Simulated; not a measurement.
# CaF2 (Fluorite, Fm-3m) under uniaxial strain along [001], part 2 of 3

Wanted: the shifts of the zone-centre modes of CaF2 (Fluorite, Fm-3m) with strain.

DFT LDA, scalar-relativistic, plane waves, PAW; PAW set soft_1.

So far. Step 3 (Tight relaxation): The forces vanish by symmetry and the pressure is -0.009 GPa, within the tolerances set. The cell now holds 12.59 Å³/atom.

### 4. Zone-centre response at rest

The modes at rest are the reference of the series, and the response to a field gives the dielectric tensor and the Born charges.

Input file input.yaml:

```yaml
crystal:
  lattice:
    - [0.0, 2.6627689184, 2.6627689184]
    - [2.6627689184, 0.0, 2.6627689184]
    - [2.6627689184, 2.6627689184, 0.0]
  atoms:
    - { symbol: F, position: [0.25, 0.25, 0.25] }
    - { symbol: F, position: [0.75, 0.75, 0.75] }
    - { symbol: Ca, position: [0.0, 0.0, 0.0] }
kpoints:
  mp_grid: { grid: [8, 8, 8] }
hamiltonian:
  xc: lda
  pseudopotentials: { kind: paw, paw: { folder: soft_1 }, xc_functional: pbe }
scf:
  occupations: { method: fixed }
output:
  eigenvalues: true
phonons:
  method: dfpt
  dielectric: true
  rigid_motions: translations
```

Launch:

```bash
dft run input.yaml --threads 4 --pin off --max-ram 10240MiB --backend cpu --events-out ev --progress --plain --runs-dir out
```

Numbers of over 12 decimals in the logs are rounded to 6 here.

Output:

```text
[...]
Crystal: 3 atoms, lattice volume = 37.760 Å³
Basis set: ecut = 420 eV, 725 PW (Γ), exchange–correlation on 54×54×54 points (8 copies of the dense FFT grid, shifted against one another)
Bands: 16, of which v1, the nominal top of the filled ones, is band 12 counted from 1 (11 counted from 0)
Symmetry: 48 space group operations
k-points: 95 of 512 (irreducible under 4 space group operations, time reversal used)
[...]
SCF iter   1: F=—  HF=-3370.017438 eV  |F-HF|=—  |Δ(HF+E_count)|=         —  Δρ=1.78e-1  dr2=1.12e1  ethr=3.10e-3  ⟨swp⟩=4.7  Hψ=7775  notcnv=0  defer=164
[...]
SCF iter   9: F=-3366.665324 eV  HF=-3366.665324 eV  |F-HF|=7.73e-12  |Δ(HF+E_count)|=  3.27e-11  Δρ=1.31e-7  dr2=8.56e-12  ethr=1.00e-12  ⟨swp⟩=4.0  Hψ=6592  notcnv=0
SCF 1 converged in 9 iterations: F = -3366.665324 eV  dr2 = 8.56e-12
[...]
DFPT response loops at Γ: preconditioner auto → none (the input reference at scf.mixing.eps_inf says where Resta's filter doesn't serve); β = 0.50; Broyden in place of MSR1
SCF converged after 9 iterations
Free energy (F): -3366.665324 eV
[...]
Internal energy: -3366.665324 eV  (E = F + TS)
E sigma→0 (E₀):  -3366.665324 eV
Fermi energy:    3.664290 eV
[...]
--- Band table (eV; the first three rows and the last of 95) ---
  k-point 0: bands = [... 8 lower, 1.2480, 3.3924, 3.3924, 3.3924, 11.0432, 12.9857, 12.9857, 15.4658]
  k-point 1: bands = [... 8 lower, 1.4060, 3.1872, 3.3106, 3.3106, 11.4616, 13.0275, 13.0275, 15.2935]
  k-point 2: bands = [... 8 lower, 1.7776, 2.7606, 3.1069, 3.1069, 12.3835, 13.1244, 13.1244, 15.0115]
  k-point 94: bands = [... 8 lower, 2.5204, 2.5204, 3.3390, 3.5610, 12.1030, 13.6812, 13.9825, 13.9825]
--- Phonons (Γ-DFPT): 2 representative perturbations + reference, on 95 of 512 k-points (Σ response iterations 6) ---
  k mesh reduced under 4 symmetry operations, with k and −k counted as one. Each operation leaves every solved perturbation unchanged. A smaller set is not considered because the run solves the response to a homogeneous field
  ASR residual: 7.534e-5 → 0.000e0 eV/Å²; symmetrization residual: 9.118e-7 eV/Å²
  ASR residual per site (eV/Å²): 7.53e-5 7.53e-5 3.77e-5
  Γ frequencies (cm⁻¹): 0.00 0.00 0.00 277.87 277.87 277.87 338.81 338.81 338.81
  ε∞ (high-frequency dielectric tensor):
        2.369646    -0.000000    -0.000000
        0.000000     2.369646     0.000000
        0.000000    -0.000000     2.369646
  ε⁰ (static dielectric tensor: ions relaxed, cell fixed):
        7.271850    -0.000000     0.000000
       -0.000000     7.271850    -0.000000
        0.000000    -0.000000     7.271850
  ε⁰ − ε∞ (ionic part):
        4.902204    -0.000000     0.000000
       -0.000000     4.902204    -0.000000
        0.000000    -0.000000     4.902204
  softest optical mode at Γ: 277.87 cm⁻¹; the repairs (sum rule, projections) moved no ω² at Γ by more than (1.09 cm⁻¹)²
  Born effective charges Z* (e; rows j = field, columns β = displacement):
    site 0:
        -1.19008   -0.00000    0.00000
         0.00000   -1.19008    0.00000
         0.00000   -0.00000   -1.19008
    site 1:
        -1.19008    0.00000   -0.00000
         0.00000   -1.19008    0.00000
         0.00000   -0.00000   -1.19008
    site 2:
         2.38017   -0.00000   -0.00000
         0.00000    2.38017   -0.00000
         0.00000    0.00000    2.38017
  Z* charge neutrality: 1.712e-5 e pre-enforcement
  k-mesh period / interband length: 30.1 Å / 0.87 Å = 34.60 at k = (0.0000, 0.0000, 0.0000), direct gap 7.651 eV — 14 or more, which is no proof of convergence
  optical modes at Γ without the LO–TO term, one row a degenerate level:
      ω (cm⁻¹)  modes    IR ((D/Å)²/amu)
        277.87      3            20.1028
        338.81      3             0.0000
  optical modes at Γ + LO–TO along q̂ = [1.0000, 0.0000, 0.0000]:
      ω (cm⁻¹)  modes    IR ((D/Å)²/amu)
        277.87      2            13.4019
        338.81      3             0.0000
        486.76      1             6.7009
  optical modes at Γ + LO–TO along q̂ = [0.0000, 1.0000, 0.0000]:
      ω (cm⁻¹)  modes    IR ((D/Å)²/amu)
        277.87      2            13.4019
        338.81      3             0.0000
        486.76      1             6.7009
  optical modes at Γ + LO–TO along q̂ = [0.0000, 0.0000, 1.0000]:
      ω (cm⁻¹)  modes    IR ((D/Å)²/amu)
        277.87      2            13.4019
        338.81      3             0.0000
        486.76      1             6.7009
```

Wall time 21 s (4 threads of Intel Xeon at 2.50GHz (Skylake/Cascade Lake), shared host); peak memory 0.51 GiB; 54 s of CPU time.

In the SCF lines HF is the Harris–Foulkes energy and dr2 the Hartree energy of the density residual, in eV; the loop may stop once dr2 is under the threshold and the program's other checks hold. Hψ counts applications of the Hamiltonian.

Numbers from this step:

```
sum-rule residual before enforcement                    : 7.53e-5 eV/Å²
miss of the charge sum rule                             : 1.71e-5 e
point group                                             : m-3m
highest optical mode at the zone centre (no LO-TO term) : 338.8 cm⁻¹
lowest optical zone-centre mode                         : 277.9 cm⁻¹
mean high-frequency dielectric constant                 : 2.370
largest Born charge (third of the trace)                : 2.380 e
mean static dielectric constant                         : 7.272
top of the zone-centre spectrum with the field          : 486.8 cm⁻¹
```

Without the LO-TO term. Patterns of degenerate modes are one choice out of their space. The modes at Γ (shares of kinetic energy by element, %):

| mode | frequency (cm⁻¹) | symmetry | F % | Ca % |
| --- | --- | --- | --- | --- |
| 1 | 0.0 | acoustic | 49 | 51 |
| 2 | 0.0 | acoustic | 49 | 51 |
| 3 | 0.0 | acoustic | 49 | 51 |
| 4 | 277.9 | T1u | 51 | 49 |
| 5 | 277.9 | T1u | 51 | 49 |
| 6 | 277.9 | T1u | 51 | 49 |
| 7 | 338.8 | T2g | 100 | 0 |
| 8 | 338.8 | T2g | 100 | 0 |
| 9 | 338.8 | T2g | 100 | 0 |

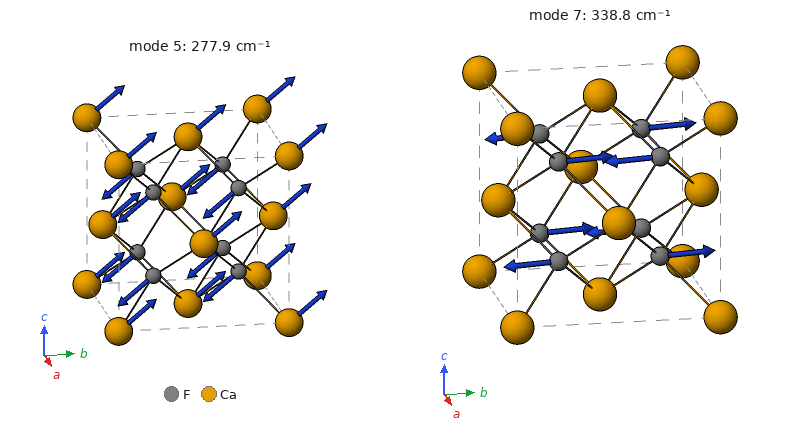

Displacement patterns of modes 5 and 7 at Γ; arrows are exaggerated. Some periodic images of atoms are drawn too.

Optical modes at the zone centre, without and with the macroscopic field of the longitudinal modes; each column is sorted by frequency, so a row need not hold one and the same mode. Modes with and without the field, by row:

| rank among optical modes | no field (cm⁻¹) | q along (1, 0, 0) (cm⁻¹) |
| --- | --- | --- |
| 1 | 277.9 | 277.9 |
| 2 | 277.9 | 277.9 |
| 3 | 277.9 | 338.8 |
| 4 | 338.8 | 338.8 |
| 5 | 338.8 | 338.8 |
| 6 | 338.8 | 486.8 |

Born charge (rows field, columns displacement) (e), principal values of the symmetric part by kind of site:

| atom | atoms with these values | low | middle | high | mean |
| --- | --- | --- | --- | --- | --- |
| F1 | 2 | -1.19 | -1.19 | -1.19 | -1.19 |
| Ca3 | 1 | 2.38 | 2.38 | 2.38 | 2.38 |

In full for Ca3:

```
2.38 0.00 0.00
0.00 2.38 0.00
0.00 0.00 2.38
```

High-frequency dielectric tensor:

```
2.37 0.00 0.00
0.00 2.37 0.00
0.00 0.00 2.37
```

Static dielectric tensor (ions relaxed, fixed cell):

```
7.27 0.00 0.00
0.00 7.27 0.00
0.00 0.00 7.27
```

Transverse modes. Infrared lines, with heights relative to the strongest:

| position (cm⁻¹) | label | relative intensity |
| --- | --- | --- |
| 278 | T1u | 100 |
| 339 | T2g | 0.0 |

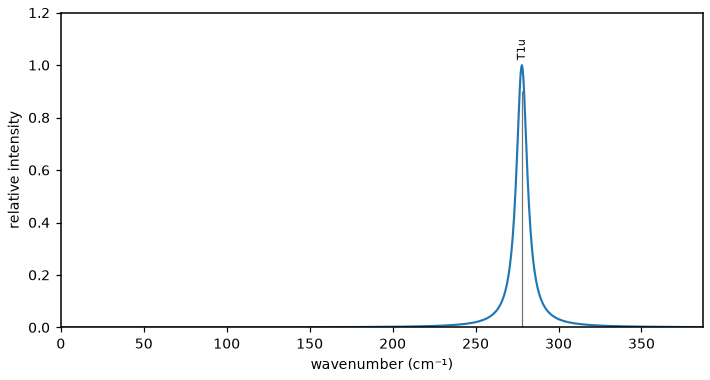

The infrared spectrum, broadened with Lorentzians of width 8 cm⁻¹; bars mark the lines.

Before it was imposed, the acoustic sum rule was missed by 7.5e-5 eV/Å² and the charge sum rule by 1.7e-5 e. Small misses are needed for a sound result but don't prove that mesh and cutoff are converged. The lowest optical mode is real, 278 cm⁻¹.

### 5. Relaxation of a member: uniaxial strain of +4 % along [001]

The cell takes a uniaxial strain of +4 % along [001]. The strained length and the angles are held, while the rest of the cell and the atoms relax.

input.yaml, the sections that differ from step 4:

```yaml
crystal:
  lattice:
    - [0.0, 2.644240617, 2.7692796752]
    - [2.644240617, 0.0, 2.7692796752]
    - [2.644240617, 2.644240617, 0.0]
  atoms:
    - { symbol: F, position: [0.25, 0.25, 0.25] }
    - { symbol: F, position: [0.75, 0.75, 0.75] }
    - { symbol: Ca, position: [0.0, 0.0, 0.0] }
  conventional_axes: [[-1, 1, 1], [1, -1, 1], [1, 1, -1]]
output:
  forces: true
  stress: true
  eigenvalues: true
relax:
  adjacent_minimum: "off"
  f_tol: 0.001
  max_steps: 60
  cell: { stress_tol: 0.01, fix: [c, angles] }
# kpoints, hamiltonian, scf: as in step 4
# phonons: removed
```

Output:

```text
[...]
Crystal: 3 atoms, lattice volume = 38.726 Å³
Basis set: ecut = 420 eV, 741 PW (Γ)
Bands: 16, of which v1, the nominal top of the filled ones, is band 12 counted from 1 (11 counted from 0)
Symmetry: 16 space group operations
[...]
k-points: 59 of 512
[...]
k-point 58: bands = [... 8 lower, 1.6973, 3.1440, 3.1440, 3.2810, 11.4290, 12.9376, 13.7575, 14.5451]
--- Relaxed structure (4 steps of the walk, 4 accepted, 2 SCFs on fresh bases) ---
[...]
cell:  # Å, volume = 38.5569 Å³
    - [0.0, 2.638473, 2.7692796752]
    - [2.638473, 0, 2.7692796752]
    - [2.638473, 2.638473, 0]
  atoms:
    - { symbol: F, position: [0.25, 0.25, 0.25] }
    - { symbol: F, position: [0.750000, 0.750000, 0.750000] }
    - { symbol: Ca, position: [0, 0, 0] }
[key lines of the parts left out:]
SCF converged after 6 iterations
Free energy (F): -3366.636580 eV
Fermi energy:    3.563603 eV
P = ⅓ Tr σ = -2.0251 GPa (-20.251 kbar)
```

Elapsed: 9.9 s, on 4 threads; peak memory 0.35 GiB; 28 s of CPU time.

The steps of the relaxation:

| step | energy less that of the first step (eV) | largest force component (eV/Å) | pressure (GPa) | volume (Å³) |
| --- | --- | --- | --- | --- |
| 1 | 0.0000 | 0.0000 | -2.42 | 38.73 |
| 2 | -0.0007 | 0.0000 | -2.06 | 38.58 |
| 3 | -0.0008 | 0.0000 | -2.02 | 38.57 |
| 4* | -0.0003 | 0.0000 | -2.05 | 38.57 |
| 5 | -0.0003 | 0.0000 | -2.02 | 38.56 |
| 6* | -0.0003 | 0.0000 | -2.03 | 38.56 |

Relaxation steps marked * repeat the geometry before them on a plane-wave basis chosen anew for their cell, so energy and pressure can jump there.

The run keeps the 16 symmetry operations that it works with, so distortions that break them were not tested.

| conventional cell, symmetrised | before | after | change |
| --- | --- | --- | --- |
| a (Å) | 3.740 | 3.731 | -0.2 % |
| b (Å) | 3.740 | 3.731 | -0.2 % |
| c (Å) | 5.539 | 5.539 | +0.0 % |
| volume (Å³/atom) | 12.91 | 12.85 | -0.4 % |

The relaxed structure:

```cif
data_structure
_symmetry_space_group_name_H-M 'P 1'
_symmetry_Int_Tables_number 1
_cell_length_a 3.8250
_cell_length_b 3.8250
_cell_length_c 3.7314
_cell_angle_alpha 60.806
_cell_angle_beta 60.806
_cell_angle_gamma 58.387
_cell_volume 38.56
loop_
_atom_site_label
_atom_site_type_symbol
_atom_site_fract_x
_atom_site_fract_y
_atom_site_fract_z
_atom_site_occupancy
F1 F 0.25000 0.25000 0.25000 1
F2 F 0.75000 0.75000 0.75000 1
Ca3 Ca 0.00000 0.00000 0.00000 1
```

This step gave:

| Item | Value |
| --- | --- |
| pressure | -2.025 GPa |
| gap on the k-mesh | 7.084 eV |
| volume per atom | 12.85 Å³ |

The forces vanish by symmetry.

The cell shrank by 0.4 % in volume.

### 6. Modes of this member: uniaxial strain of +4 % along [001]

The zone-centre modes follow for uniaxial strain of +4 % along [001], with the response to a field.

input.yaml, the sections that differ from step 5:

```yaml
crystal:
  lattice:
    - [0.0, 2.638473469, 2.7692796752]
    - [2.638473469, 0.0, 2.7692796752]
    - [2.638473469, 2.638473469, 0.0]
  atoms:
    - { symbol: F, position: [0.25, 0.25, 0.25] }
    - { symbol: F, position: [0.75, 0.75, 0.75] }
    - { symbol: Ca, position: [0.0, 0.0, 0.0] }
output:
  eigenvalues: true
phonons:
  method: dfpt
  dielectric: true
  rigid_motions: translations
# kpoints, hamiltonian, scf: as in step 5
# relax: removed
```

Output:

```text
[...]
Crystal: 3 atoms, lattice volume = 38.557 Å³
Basis set: ecut = 420 eV, 741 PW (Γ), exchange–correlation on 54×54×54 points (8 copies of the dense FFT grid, shifted against one another)
Bands: 16, of which v1, the nominal top of the filled ones, is band 12 counted from 1 (11 counted from 0)
Symmetry: 16 space group operations
k-points: 260 of 512 (irreducible under 1 space group operation, time reversal used)
[...]
SCF iter   1: F=—  HF=-3370.027276 eV  |F-HF|=—  |Δ(HF+E_count)|=         —  Δρ=1.78e-1  dr2=1.15e1  ethr=3.10e-3  ⟨swp⟩=4.9  Hψ=21338  notcnv=0  defer=460
[...]
SCF iter   9: F=-3366.636580 eV  HF=-3366.636580 eV  |F-HF|=3.05e-11  |Δ(HF+E_count)|=  3.77e-11  Δρ=2.77e-7  dr2=3.30e-11  ethr=1.00e-12  ⟨swp⟩=7.8  Hψ=26117  notcnv=0
SCF 1 converged in 9 iterations: F = -3366.636580 eV  dr2 = 3.30e-11
[...]
NSCF: frozen V_eff on 3 k-points
[...]
SCF converged after 9 iterations
Free energy (F): -3366.636580 eV
[...]
Internal energy: -3366.636580 eV  (E = F + TS)
E sigma→0 (E₀):  -3366.636580 eV
Fermi energy:    3.563597 eV
[...]
--- Band table (eV; the first three rows and the last of 260) ---
  k-point 0: bands = [... 8 lower, 1.2009, 2.9655, 3.3093, 3.3093, 10.6480, 12.5595, 12.8641, 14.9209]
  k-point 1: bands = [... 8 lower, 1.3086, 2.8507, 3.1505, 3.2219, 11.0558, 12.6319, 12.8756, 14.8215]
  k-point 2: bands = [... 8 lower, 1.6297, 2.5300, 2.8777, 2.9986, 11.9500, 12.8159, 12.8990, 14.5836]
  k-point 259: bands = [... 8 lower, 2.0719, 2.1139, 2.5614, 2.5861, 12.9172, 12.9400, 13.4586, 14.0189]
[...]
k mesh reduced under 1 symmetry operation, with k and −k counted as one. Each operation leaves every solved perturbation unchanged. A smaller set is not considered because the run solves the response to a homogeneous field
  ASR residual: 1.722e-4 → 0.000e0 eV/Å²; symmetrization residual: 1.458e-6 eV/Å²
  ASR residual per site (eV/Å²): 1.72e-4 1.72e-4 7.59e-5
  Γ frequencies (cm⁻¹): 0.00 0.00 0.00 260.35 260.35 263.11 297.93 341.68 341.68
  ε∞ (high-frequency dielectric tensor):
        2.337094     0.000000     0.000000
        0.000000     2.337094     0.000000
        0.000000     0.000000     2.396744
  ε⁰ (static dielectric tensor: ions relaxed, cell fixed):
        7.640370     0.000000    -0.000000
        0.000000     7.640370     0.000000
       -0.000000     0.000000     8.021155
  ε⁰ − ε∞ (ionic part):
        5.303276     0.000000    -0.000000
        0.000000     5.303276     0.000000
       -0.000000     0.000000     5.624411
[...]
Born effective charges Z* (e; rows j = field, columns β = displacement):
    site 0:
        -1.17198    0.00000    0.00000
         0.00000   -1.17198    0.00000
         0.00000    0.00000   -1.21971
    site 1:
        -1.17198    0.00000    0.00000
         0.00000   -1.17198   -0.00000
         0.00000    0.00000   -1.21971
    site 2:
         2.34396    0.00000    0.00000
         0.00000    2.34396   -0.00000
         0.00000   -0.00000    2.43941
  Z* charge neutrality: 2.289e-5 e pre-enforcement
[...]
optical modes at Γ without the LO–TO term, one row a degenerate level:
      ω (cm⁻¹)  modes    IR ((D/Å)²/amu)
        260.35      2            12.9972
        263.11      1             7.0387
        297.93      1             0.0000
        341.68      2             0.0000
  optical modes at Γ + LO–TO along q̂ = [1.0000, 0.0000, 0.0000]:
      ω (cm⁻¹)  modes    IR ((D/Å)²/amu)
        260.35      1             6.4986
        263.11      1             7.0387
        297.93      1             0.0000
        341.68      2             0.0000
        470.74      1             6.4986
  optical modes at Γ + LO–TO along q̂ = [0.0000, 1.0000, 0.0000]:
      ω (cm⁻¹)  modes    IR ((D/Å)²/amu)
        260.35      1             6.4986
        263.11      1             7.0387
        297.93      1             0.0000
        341.68      2             0.0000
        470.74      1             6.4986
  optical modes at Γ + LO–TO along q̂ = [0.0000, 0.0000, 1.0000]:
      ω (cm⁻¹)  modes    IR ((D/Å)²/amu)
        260.35      2            12.9972
        297.93      1             0.0000
        341.68      2             0.0000
        481.33      1             7.0387
```

Run time: 61 s. Hardware: 4 threads; peak memory 0.84 GiB.

Numbers from this step:

```
sum-rule residual before enforcement                    : 1.72e-4 eV/Å²
miss of the charge sum rule                             : 2.29e-5 e
point group                                             : 4/mmm
highest optical mode at the zone centre (no LO-TO term) : 341.7 cm⁻¹
lowest optical zone-centre mode                         : 260.4 cm⁻¹
mean high-frequency dielectric constant                 : 2.357
largest Born charge (third of the trace)                : 2.376 e
mean static dielectric constant                         : 7.767
top of the zone-centre spectrum with the field          : 481.3 cm⁻¹
```

Without the LO-TO term. Patterns of degenerate modes are one choice out of their space. Modes at Γ, with each element's share of the kinetic energy:

| mode | frequency (cm⁻¹) | symmetry | F % | Ca % |
| --- | --- | --- | --- | --- |
| 1 | 0.0 | acoustic | 49 | 51 |
| 2 | 0.0 | acoustic | 49 | 51 |
| 3 | 0.0 | acoustic | 49 | 51 |
| 4 | 260.4 | Eu | 51 | 49 |
| 5 | 260.4 | Eu | 51 | 49 |
| 6 | 263.1 | A2u | 51 | 49 |
| 7 | 297.9 | B1g | 100 | 0 |
| 8 | 341.7 | Eg | 100 | 0 |
| 9 | 341.7 | Eg | 100 | 0 |

Transverse modes. Lines of the infrared spectrum (strongest = 100):

| position (cm⁻¹) | label | relative intensity |
| --- | --- | --- |
| 260 | Eu | 100 |
| 263 | A2u | 54 |
| 298 | B1g | 0.0 |
| 342 | Eg | 0.0 |

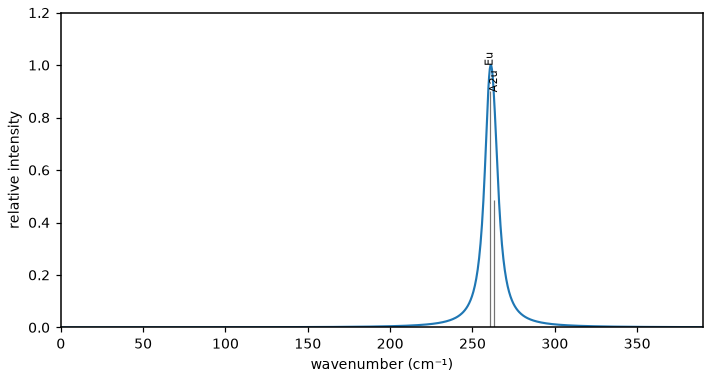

The infrared spectrum, broadened with Lorentzians of width 8 cm⁻¹; bars mark the lines.

Without the LO-TO term the lowest optical mode is real, 260 cm⁻¹, and the highest lies at 341.7 cm⁻¹.

### 7. A member of the series: uniaxial strain of -4 % along [001]

The cell takes a uniaxial strain of -4 % along [001]. The strained length and the angles are held, while the rest of the cell and the atoms relax.

input.yaml, the sections that differ from step 6:

```yaml
crystal:
  lattice:
    - [0.0, 2.6826157165, 2.5562581616]
    - [2.6826157165, 0.0, 2.5562581616]
    - [2.6826157165, 2.6826157165, 0.0]
  atoms:
    - { symbol: F, position: [0.25, 0.25, 0.25] }
    - { symbol: F, position: [0.75, 0.75, 0.75] }
    - { symbol: Ca, position: [0.0, 0.0, 0.0] }
  conventional_axes: [[-1, 1, 1], [1, -1, 1], [1, 1, -1]]
output:
  forces: true
  stress: true
  eigenvalues: true
relax:
  adjacent_minimum: "off"
  f_tol: 0.001
  max_steps: 60
  cell: { stress_tol: 0.01, fix: [c, angles] }
# kpoints, hamiltonian, scf: as in step 6
# phonons: removed
```

Output:

```text
[...]
Crystal: 3 atoms, lattice volume = 36.792 Å³
Basis set: ecut = 420 eV, 733 PW (Γ)
Bands: 16, of which v1, the nominal top of the filled ones, is band 12 counted from 1 (11 counted from 0)
Symmetry: 16 space group operations
[...]
k-points: 59 of 512
[...]
k-point 58: bands = [... 8 lower, 2.0923, 3.3858, 3.3858, 4.1303, 12.0215, 14.1480, 14.4104, 15.4560]
--- Relaxed structure (4 steps of the walk, 4 accepted, 2 SCFs on fresh bases) ---
[...]
cell:  # Å, volume = 36.9827 Å³
    - [0, 2.689563, 2.5562581616]
    - [2.689563, 0, 2.5562581616]
    - [2.689563, 2.689563, 0]
  atoms:
    - { symbol: F, position: [0.25, 0.25, 0.25] }
    - { symbol: F, position: [0.750000, 0.750000, 0.750000] }
    - { symbol: Ca, position: [0, 0, 0] }
[key lines of the parts left out:]
SCF converged after 6 iterations
Free energy (F): -3366.634102 eV
Fermi energy:    4.130339 eV
P = ⅓ Tr σ = 2.2155 GPa (22.155 kbar)
```

The job ended after 7.4 s (4 threads; peak memory 0.34 GiB).

The steps of the relaxation:

| step | energy less that of the first step (eV) | largest force component (eV/Å) | pressure (GPa) | volume (Å³) |
| --- | --- | --- | --- | --- |
| 1 | 0.0000 | 0.0000 | 2.80 | 36.79 |
| 2 | 0.0001 | 0.0000 | 2.31 | 36.94 |
| 3 | 0.0002 | 0.0000 | 2.21 | 36.97 |
| 4* | -0.0004 | 0.0000 | 2.25 | 36.97 |
| 5 | -0.0003 | 0.0000 | 2.21 | 36.98 |
| 6* | -0.0004 | 0.0000 | 2.22 | 36.98 |

Relaxation steps marked * repeat the geometry before them on a plane-wave basis chosen anew for their cell, so energy and pressure can jump there.

Forces are held to the 16 operations that the run works with; a distortion that breaks them can't arise in this run.

| conventional cell, symmetrised | before | after | change |
| --- | --- | --- | --- |
| a (Å) | 3.794 | 3.804 | +0.3 % |
| b (Å) | 3.794 | 3.804 | +0.3 % |
| c (Å) | 5.113 | 5.113 | -0.0 % |
| volume (Å³/atom) | 12.26 | 12.33 | +0.5 % |

Final coordinates:

```
F Ca
1.0
     0.00000    2.68956    2.55626
     2.68956    0.00000    2.55626
     2.68956    2.68956    0.00000
F Ca
2 1
Direct
  0.25000 0.25000 0.25000
  0.75000 0.75000 0.75000
  0.00000 0.00000 0.00000
```

Numbers from this step:

* pressure: 2.216 GPa
* gap on the k-mesh: 7.216 eV
* volume per atom: 12.33 Å³

The forces vanish by symmetry.

(Continued in part 3 of 3.)

[Logs are printed without paths, hosts, clocks, repeated set-up lines and the standing remarks that a program may print on its own settings, such as how far it seeks lower states.]

[Hosts, paths, dates, database ids (printed as entryN), source tags and the programs' standing remarks are cut or masked in the printed files.]
